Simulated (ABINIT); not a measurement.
# Bands of CsCaH₃ along high-symmetry lines

CsCaH₃, cubic, space group Pm3̄m (No. 221), a = 4.621 Å. These bands were computed with LDA in ABINIT (a plane-wave cutoff of 844 eV). Dots are the computed points. Zero is the top of the valence band.

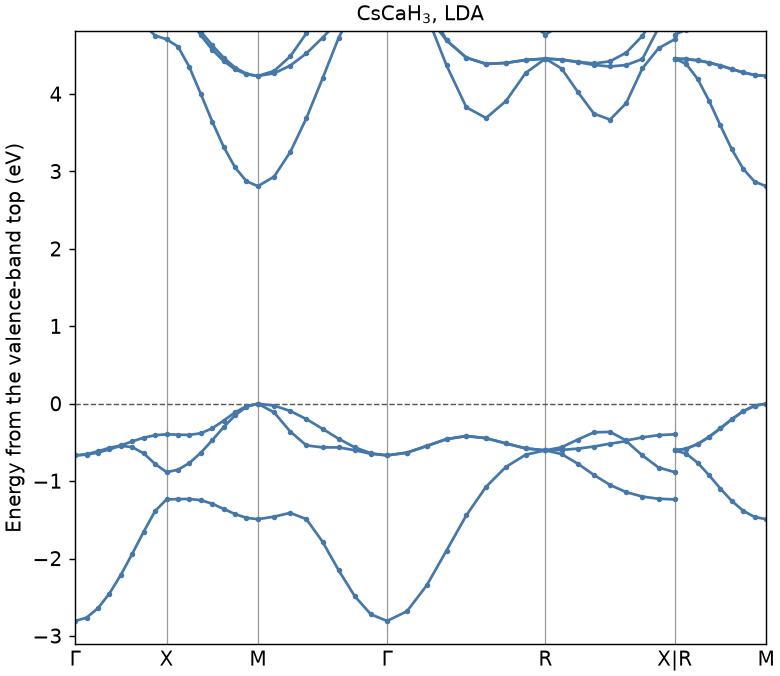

**Where on the path does the valence band peak?** At M.

**Where does the lowest empty state lie?** At M.

**Is the gap on this path direct, and how large is it?** Direct, 2.81 eV.

Gaps from LDA tend to fall short of measured ones, often by a third or more. Spin–orbit coupling isn't included. The run says nothing on whether this crystal structure is the stable one.

Measured cost of this study's runs, whether or not they are used above (ABINIT, LDA, CsCaH3, 5 atoms, cutoff 31 Ha), all on 1 thread of Arm Neoverse V2, shared host:

| run | k-mesh | wall time |
| --- | --- | --- |
| SCF | 4×4×4 | 23 s |
| bands | – | 91 s |

Each time is that of one step. Some steps read the files of earlier runs, which need not all be listed here.
